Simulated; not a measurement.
**Run report: TcNF$_{4}$ (charge −2), molecular dynamics**

TcNF$_{4}$, charge −2, computed with RKS PBE/def2-SVP.

The geometry comes from this level: r2SCAN-D4/def2-SVPD. Figures and captions count atoms from 1; the log counts them from 0 in places.

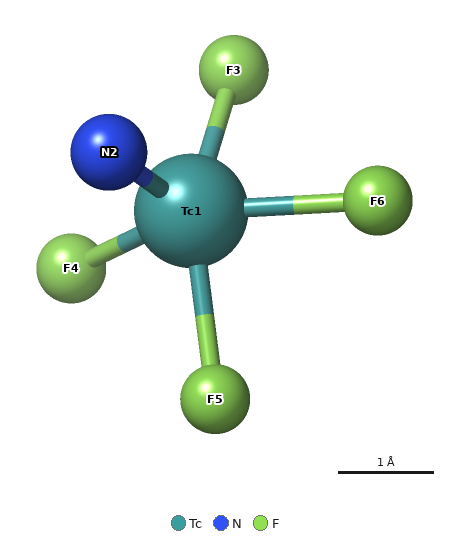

Fig. 1: The structure as given in the input (ball-and-stick view, seen at a tilt; atoms are numbered from 1 in the order of the input). Sticks mark near contacts.

Input
```yaml
crystal:
  periodic: [false, false, false]
  atoms:
    - {symbol: Tc, position_ang: [0.000254, -0.000637, 0.165928]}
    - {symbol: N, position_ang: [0.002743, -0.006904, 1.786057]}
    - {symbol: F, position_ang: [1.912064, 0.014359, -0.490990]}
    - {symbol: F, position_ang: [-0.013187, 1.914746, -0.480513]}
    - {symbol: F, position_ang: [-1.913569, -0.010547, -0.485181]}
    - {symbol: F, position_ang: [0.011694, -1.911007, -0.495301]}
basis:
  gaussian: {orbitals: def2-SVP}
total_charge: -2
hamiltonian: {xc: {name: PBE}}
md: {timestep: 1 fs, n_steps: 15, ensemble: nvt_nose_hoover, temperature: 500, initial_velocities: maxwell_boltzmann, seed: 850}
scf: {omitted_lower_state_checks: [starts]}
```

Machine: 4 threads of Arm Neoverse V2, 23 GiB of memory available, shared host.

Launched with:
```bash
dft run in.yaml --threads 4 --pin off --events-out ev --progress --plain --max-ram 3916MiB
```

Log
```
Functional definition: PBE
  name "PBE"
  cite "Perdew, Burke & Ernzerhof, Phys. Rev. Lett. 77, 3865 (1996) doi:10.1103/PhysRevLett.77.3865"
  parent pbe
  parameter kappa = 0.804
  parameter beta = 0.06672455060314922
  exchange = pbe_x(kappa = kappa, mu = beta*pi^2/3)
  correlation = pbe_c(beta = beta)
these checks for a lower state are left out or cut short: starts
1086 factors; their error is unknown
mean field evaluation 1: about -14492.4903 eV, gradient 1.3e2 eV
mean field evaluation 2: about -14184.1065 eV, gradient 2.8e2 eV
mean field evaluation 4: about -14504.4818 eV, gradient 9.7e1 eV
mean field evaluation 8: about -14537.9106 eV, gradient 9.9e0 eV
mean field evaluation 16: about -14538.0442 eV, gradient 7.2e-4 eV
mean field -14538.04424340 eV, -534.2632717045 hartree, gradient 6.7e-6 eV, S^2 0.000000; 0 other end points of the search recorded, 0 dependent functions left out
the calculation of the forces begins
reference -14538.04429953 eV, -534.2632737674 hartree; 30, 30 occupied and 71, 71 virtual orbitals, 1086 factors
md step     0: t =     0.00 fs  T =   500.0 K  F+E_penalty+E_count = -14538.04424340 eV  E_kin = 0.258520 eV  conserved = -14537.78572340 eV  (45 SCF iters)
these checks for a lower state are left out or cut short: starts, cluster_reference, orbital_swaps, neighbouring_geometries, increment
1086 factors; their error is unknown
mean field -14538.04993425 eV, -534.2634808396 hartree, gradient 1.5e-5 eV, S^2 0.000000; 0 other end points of the search recorded, 0 dependent functions left out
[... from here on the field's lines of each further geometry are left out, up to the last ...]
md step     1: t =     1.00 fs  T =   510.9 K  F+E_penalty+E_count = -14538.04993425 eV  E_kin = 0.264132 eV  conserved = -14537.78580205 eV  (32 SCF iters)
md step     2: t =     2.00 fs  T =   511.4 K  F+E_penalty+E_count = -14538.05027042 eV  E_kin = 0.264422 eV  conserved = -14537.78584757 eV  (33 SCF iters)
md step     3: t =     3.00 fs  T =   500.4 K  F+E_penalty+E_count = -14538.04455804 eV  E_kin = 0.258701 eV  conserved = -14537.78585353 eV  (33 SCF iters)
md step     4: t =     4.00 fs  T =   477.5 K  F+E_penalty+E_count = -14538.03272525 eV  E_kin = 0.246899 eV  conserved = -14537.78582031 eV  (33 SCF iters)
md step     5: t =     5.00 fs  T =   444.0 K  F+E_penalty+E_count = -14538.01532216 eV  E_kin = 0.229564 eV  conserved = -14537.78575322 eV  (33 SCF iters)
md step     6: t =     6.00 fs  T =   401.9 K  F+E_penalty+E_count = -14537.99343769 eV  E_kin = 0.207777 eV  conserved = -14537.78566127 eV  (33 SCF iters)
md step     7: t =     7.00 fs  T =   354.0 K  F+E_penalty+E_count = -14537.96855918 eV  E_kin = 0.183017 eV  conserved = -14537.78555468 eV  (34 SCF iters)
md step     8: t =     8.00 fs  T =   303.6 K  F+E_penalty+E_count = -14537.94240575 eV  E_kin = 0.156994 eV  conserved = -14537.78544461 eV  (34 SCF iters)
md step     9: t =     9.00 fs  T =   254.3 K  F+E_penalty+E_count = -14537.91675354 eV  E_kin = 0.131475 eV  conserved = -14537.78534076 eV  (34 SCF iters)
md step    10: t =    10.00 fs  T =   209.1 K  F+E_penalty+E_count = -14537.89327421 eV  E_kin = 0.108119 eV  conserved = -14537.78525234 eV  (34 SCF iters)
md step    11: t =    11.00 fs  T =   170.9 K  F+E_penalty+E_count = -14537.87339119 eV  E_kin = 0.088343 eV  conserved = -14537.78518630 eV  (34 SCF iters)
md step    12: t =    12.00 fs  T =   141.6 K  F+E_penalty+E_count = -14537.85816619 eV  E_kin = 0.073200 eV  conserved = -14537.78514770 eV  (34 SCF iters)
md step    13: t =    13.00 fs  T =   122.4 K  F+E_penalty+E_count = -14537.84821946 eV  E_kin = 0.063309 eV  conserved = -14537.78513912 eV  (34 SCF iters)
md step    14: t =    14.00 fs  T =   113.7 K  F+E_penalty+E_count = -14537.84369152 eV  E_kin = 0.058811 eV  conserved = -14537.78516035 eV  (34 SCF iters)
the calculation of the forces begins
reference -14537.84430725 eV, -534.2559241867 hartree; 30, 30 occupied and 71, 71 virtual orbitals, 1086 factors
these checks for a lower state are left out or cut short: starts
1086 factors; their error is unknown
mean field -14537.84425185 eV, -534.2559221506 hartree, gradient 1.6e-5 eV, S^2 0.000000; 0 other end points of the search recorded, 0 dependent functions left out
the calculation of the forces begins
reference -14537.84430725 eV, -534.2559241867 hartree; 30, 30 occupied and 71, 71 virtual orbitals, 1086 factors
md step    15: t =    15.00 fs  T =   114.9 K  F+E_penalty+E_count = -14537.84425185 eV  E_kin = 0.059384 eV  conserved = -14537.78520764 eV  (14 SCF iters)
```

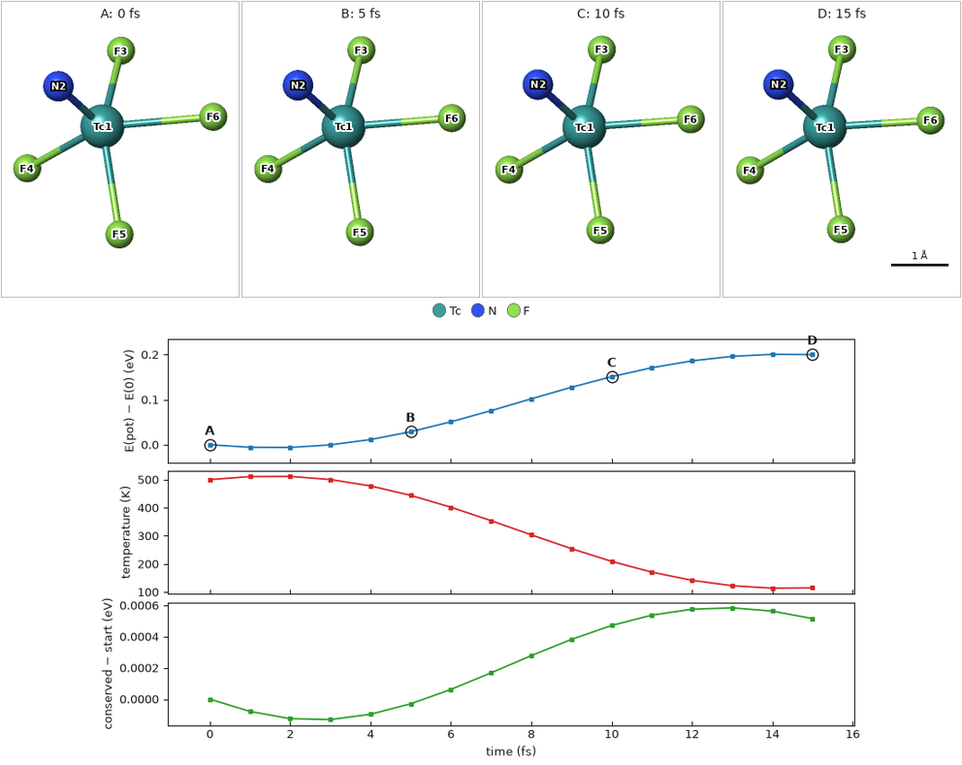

Fig. 2: Frames of the molecular dynamics (ball-and-stick, seen at a tilt) above the curves, on which the letters mark them. The trajectory kept here has 16 frames over 15 fs. The temperature starts at 500 K, ranges from 114 to 511 K and averages 179 K over the second half. The potential energy ends 0.200 eV above its first value. The conserved quantity stays within 0.00072 eV. After an unweighted best fit of the last frame on the first, the root-mean-square displacement is 0.07 Å.

```
Total energy: -14537.84430725 eV, -534.2559241867 hartree
Atom 0 at    -0.010589    -0.016010     0.158808 Å, force     2.317174     1.703900     2.287520 eV/Å
Atom 1 at     0.024742     0.005477     1.825557 Å, force    -0.115012    -0.136649    -1.094315 eV/Å
Atom 2 at     1.948553     0.028692    -0.496574 Å, force    -0.425167    -0.138463     0.075322 eV/Å
Atom 3 at    -0.064185     1.886488    -0.478886 Å, force     0.079691     0.226590    -0.101391 eV/Å
Atom 4 at    -1.798322    -0.004525    -0.491481 Å, force    -1.939040    -0.104209    -0.620407 eV/Å
Atom 5 at    -0.049383    -1.833008    -0.477474 Å, force     0.082353    -1.551170    -0.546729 eV/Å
Dipole moment:    -0.151476    -0.090864    -0.187641 e Å
Checks for a lower state left out: starts
```

Trajectory as extended XYZ (Å, eV, eV/Å), 16 frames, from step=0 to step=15
```
6
Properties=species:S:1:pos:R:3:forces:R:3 step=0 time_fs=0.0 energy=-14538.04424 temperature=500.0
Tc    0.0003   -0.0006    0.1659   -0.0019   0.0048  -1.2992
N     0.0027   -0.0069    1.7861    0.0018  -0.0044   1.1557
F     1.9121    0.0144   -0.4910   -0.0624  -0.0006   0.0360
F    -0.0132    1.9147   -0.4805    0.0004  -0.0624   0.0356
F    -1.9136   -0.0105   -0.4852    0.0624   0.0002   0.0358
F     0.0117   -1.9110   -0.4953   -0.0004   0.0625   0.0361
6
Properties=species:S:1:pos:R:3:forces:R:3 step=1 time_fs=1.0 energy=-14538.04993 temperature=510.9
Tc   -0.0012   -0.0022    0.1648    0.1960   0.1444  -0.8453
N     0.0045   -0.0058    1.7912   -0.0077  -0.0134   0.8030
F     1.9154    0.0155   -0.4916   -0.1079  -0.0131   0.0422
F    -0.0166    1.9128   -0.4803    0.0011  -0.0482   0.0239
F    -1.9031   -0.0100   -0.4847   -0.0841  -0.0110  -0.0134
F     0.0076   -1.9036   -0.4933    0.0026  -0.0586  -0.0104
6
Properties=species:S:1:pos:R:3:forces:R:3 step=2 time_fs=2.0 energy=-14538.05027 temperature=511.4
Tc   -0.0026   -0.0037    0.1636    0.4012   0.2898  -0.3596
N     0.0062   -0.0047    1.7969   -0.0185  -0.0234   0.4253
F     1.9187    0.0167   -0.4921   -0.1516  -0.0258   0.0474
F    -0.0201    1.9108   -0.4801    0.0019  -0.0336   0.0119
F    -1.8927   -0.0094   -0.4842   -0.2385  -0.0221  -0.0659
F     0.0034   -1.8962   -0.4914    0.0055  -0.1849  -0.0591
6
Properties=species:S:1:pos:R:3:forces:R:3 step=3 time_fs=3.0 energy=-14538.04456 temperature=500.4
Tc   -0.0040   -0.0052    0.1623    0.6119   0.4398   0.1362
N     0.0079   -0.0036    1.8028   -0.0304  -0.0344   0.0432
F     1.9219    0.0179   -0.4926   -0.1929  -0.0385   0.0518
F    -0.0235    1.9087   -0.4799    0.0029  -0.0182  -0.0003
F    -1.8824   -0.0088   -0.4838   -0.3997  -0.0331  -0.1212
F    -0.0007   -1.8890   -0.4894    0.0082  -0.3156  -0.1096
6
Properties=species:S:1:pos:R:3:forces:R:3 step=4 time_fs=4.0 energy=-14538.03272 temperature=477.5
Tc   -0.0054   -0.0067    0.1611    0.8256   0.5925   0.6222
N     0.0097   -0.0025    1.8088   -0.0430  -0.0462  -0.3251
F     1.9250    0.0190   -0.4931   -0.2314  -0.0510   0.0553
F    -0.0269    1.9067   -0.4797    0.0041  -0.0019  -0.0126
F    -1.8723   -0.0082   -0.4834   -0.5663  -0.0436  -0.1787
F    -0.0048   -1.8819   -0.4875    0.0110  -0.4498  -0.1611
6
Properties=species:S:1:pos:R:3:forces:R:3 step=5 time_fs=5.0 energy=-14538.01532 temperature=444.0
Tc   -0.0066   -0.0081    0.1599    1.0396   0.7459   1.0817
N     0.0113   -0.0015    1.8146   -0.0561  -0.0585  -0.6648
F     1.9280    0.0201   -0.4936   -0.2667  -0.0632   0.0582
F    -0.0304    1.9047   -0.4795    0.0059   0.0153  -0.0247
F    -1.8625   -0.0077   -0.4832   -0.7366  -0.0536  -0.2375
F    -0.0089   -1.8750   -0.4857    0.0139  -0.5859  -0.2130
6
Properties=species:S:1:pos:R:3:forces:R:3 step=6 time_fs=6.0 energy=-14537.99344 temperature=401.9
Tc   -0.0078   -0.0095    0.1588    1.2503   0.8976   1.5009
N     0.0130   -0.0005    1.8199   -0.0690  -0.0710  -0.9641
F     1.9309    0.0212   -0.4941   -0.2986  -0.0750   0.0606
F    -0.0338    1.9027   -0.4793    0.0083   0.0337  -0.0365
F    -1.8531   -0.0072   -0.4830   -0.9081  -0.0631  -0.2965
F    -0.0130   -1.8684   -0.4840    0.0171  -0.7222  -0.2644
6
Properties=species:S:1:pos:R:3:forces:R:3 step=7 time_fs=7.0 energy=-14537.96856 temperature=354.0
Tc   -0.0088   -0.0107    0.1579    1.4540   1.0446   1.8689
N     0.0145    0.0005    1.8246   -0.0814  -0.0833  -1.2145
F     1.9336    0.0223   -0.4945   -0.3269  -0.0862   0.0625
F    -0.0372    1.9007   -0.4791    0.0114   0.0531  -0.0477
F    -1.8441   -0.0067   -0.4830   -1.0778  -0.0717  -0.3547
F    -0.0171   -1.8622   -0.4825    0.0206  -0.8565  -0.3145
6
Properties=species:S:1:pos:R:3:forces:R:3 step=8 time_fs=8.0 energy=-14537.94241 temperature=303.6
Tc   -0.0097   -0.0119    0.1572    1.6464   1.1841   2.1771
N     0.0161    0.0014    1.8284   -0.0927  -0.0950  -1.4100
F     1.9362    0.0233   -0.4949   -0.3515  -0.0967   0.0641
F    -0.0406    1.8987   -0.4789    0.0155   0.0735  -0.0583
F    -1.8357   -0.0063   -0.4832   -1.2424  -0.0795  -0.4107
F    -0.0212   -1.8564   -0.4811    0.0247  -0.9865  -0.3622
6
Properties=species:S:1:pos:R:3:forces:R:3 step=9 time_fs=9.0 energy=-14537.91675 temperature=254.3
Tc   -0.0104   -0.0129    0.1566    1.8230   1.3129   2.4191
N     0.0175    0.0022    1.8312   -0.1026  -0.1057  -1.5470
F     1.9385    0.0242   -0.4952   -0.3723  -0.1063   0.0655
F    -0.0441    1.8967   -0.4788    0.0206   0.0948  -0.0680
F    -1.8279   -0.0059   -0.4835   -1.3982  -0.0863  -0.4630
F    -0.0253   -1.8511   -0.4798    0.0295  -1.1094  -0.4065
6
Properties=species:S:1:pos:R:3:forces:R:3 step=10 time_fs=10.0 energy=-14537.89327 temperature=209.1
Tc   -0.0110   -0.0138    0.1563    1.9792   1.4279   2.5898
N     0.0189    0.0030    1.8330   -0.1106  -0.1153  -1.6233
F     1.9407    0.0251   -0.4955   -0.3896  -0.1148   0.0668
F    -0.0475    1.8948   -0.4787    0.0269   0.1167  -0.0767
F    -1.8209   -0.0056   -0.4842   -1.5411  -0.0920  -0.5102
F    -0.0294   -1.8464   -0.4788    0.0352  -1.2224  -0.4464
6
Properties=species:S:1:pos:R:3:forces:R:3 step=11 time_fs=11.0 energy=-14537.87339 temperature=170.9
Tc   -0.0113   -0.0145    0.1563    2.1106   1.5261   2.6856
N     0.0203    0.0037    1.8337   -0.1165  -0.1233  -1.6380
F     1.9427    0.0260   -0.4958   -0.4033  -0.1222   0.0682
F    -0.0508    1.8930   -0.4786    0.0346   0.1390  -0.0843
F    -1.8146   -0.0052   -0.4850   -1.6672  -0.0967  -0.5506
F    -0.0334   -1.8423   -0.4780    0.0419  -1.3229  -0.4808
6
Properties=species:S:1:pos:R:3:forces:R:3 step=12 time_fs=12.0 energy=-14537.85817 temperature=141.6
Tc   -0.0115   -0.0152    0.1565    2.2131   1.6049   2.7039
N     0.0215    0.0042    1.8332   -0.1200  -0.1296  -1.5910
F     1.9445    0.0267   -0.4960   -0.4135  -0.1283   0.0697
F    -0.0542    1.8912   -0.4786    0.0436   0.1614  -0.0907
F    -1.8091   -0.0050   -0.4862   -1.7730  -0.1003  -0.5830
F    -0.0375   -1.8389   -0.4775    0.0498  -1.4081  -0.5088
6
Properties=species:S:1:pos:R:3:forces:R:3 step=13 time_fs=13.0 energy=-14537.84822 temperature=122.4
Tc   -0.0114   -0.0156    0.1570    2.2834   1.6618   2.6433
N     0.0227    0.0047    1.8316   -0.1210  -0.1340  -1.4833
F     1.9461    0.0275   -0.4963   -0.4205  -0.1331   0.0713
F    -0.0576    1.8896   -0.4787    0.0542   0.1837  -0.0957
F    -1.8046   -0.0048   -0.4876   -1.8551  -0.1027  -0.6061
F    -0.0415   -1.8362   -0.4772    0.0591  -1.4757  -0.5295
6
Properties=species:S:1:pos:R:3:forces:R:3 step=14 time_fs=14.0 energy=-14537.84369 temperature=113.7
Tc   -0.0111   -0.0159    0.1578    2.3186   1.6952   2.5039
N     0.0237    0.0052    1.8291   -0.1193  -0.1363  -1.3167
F     1.9474    0.0281   -0.4964   -0.4243  -0.1365   0.0732
F    -0.0609    1.8880   -0.4788    0.0662   0.2055  -0.0993
F    -1.8010   -0.0046   -0.4894   -1.9111  -0.1040  -0.6187
F    -0.0454   -1.8342   -0.4772    0.0699  -1.5238  -0.5423
6
Properties=species:S:1:pos:R:3:forces:R:3 step=15 time_fs=15.0 energy=-14537.84425 temperature=114.9
Tc   -0.0106   -0.0160    0.1588    2.3172   1.7039   2.2875
N     0.0247    0.0055    1.8256   -0.1150  -0.1366  -1.0943
F     1.9486    0.0287   -0.4966   -0.4252  -0.1385   0.0753
F    -0.0642    1.8865   -0.4789    0.0797   0.2266  -0.1014
F    -1.7983   -0.0045   -0.4915   -1.9390  -0.1042  -0.6204
F    -0.0494   -1.8330   -0.4775    0.0824  -1.5512  -0.5467
```

Results in brief

```tsv
quantity	value
outcome	finished
mean temperature over the second half	179 K
trajectory	15 steps, 15 fs
ensemble	nvt_nose_hoover
temperature in the input	500 K
time step	1 fs
potential energy (last step)	−14537.8443 eV
SCF solution under orbital rotations (last step)	stable
largest force (length of the vector) (last step)	3.675 eV/Å
wall time	19 s (CPU time 67 s)
peak memory	0.46 GiB
```

A multiply charged ion in the gas phase: its levels are not those in solution or in a crystal. So short a trajectory is not equilibrated. The temperature stays far from the 500 K of the thermostat over the second half: the run isn't equilibrated.
